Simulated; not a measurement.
# Phonons of CdF₂

CdF₂ in the cubic space group Fm3̄m, a = 5.297 Å. The phonons were computed with LDA from force constants that density-functional perturbation theory gave on 4 × 4 × 4 wavevectors (a plane-wave cutoff of 420 eV and 8 × 8 × 8 k-points), at the computed lattice constants. The density of states beside it is slightly smoothed.

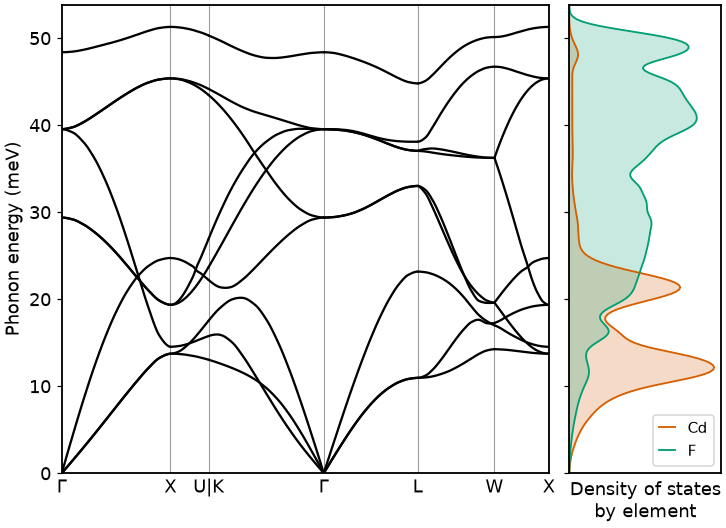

The primitive cell holds three atoms, which makes nine branches: three acoustic ones and six optical ones. In the lowest 30 % of the frequency range Cd has 84 % of the density of states, in the highest quarter F has 96 %. The slopes of the acoustic branches next to Γ give speeds of sound towards X of 1.9 km/s for the two transverse waves and 5.5 km/s for the longitudinal one. Along Γ–X, for example, the two lowest branches coincide: they are the transverse acoustic pair, which reaches 13.7 meV at X. With these modes the heat capacity at 300 K is 89 % of the Dulong–Petit value. The zero-point energy comes to 43 meV per atom. Close to Γ the long-range electric field of the longitudinal optical vibrations matters: towards X the highest mode starts at 48.4 meV, while without that field no zone-centre mode would lie above 39.5 meV.

Run time: 2.1 min on 4 threads of Arm Neoverse V1, shared host (DFPT phonons, LDA, CdF2, 3 atoms, k-mesh 8×8×8, cutoff 420 eV, q-mesh 4×4×4).
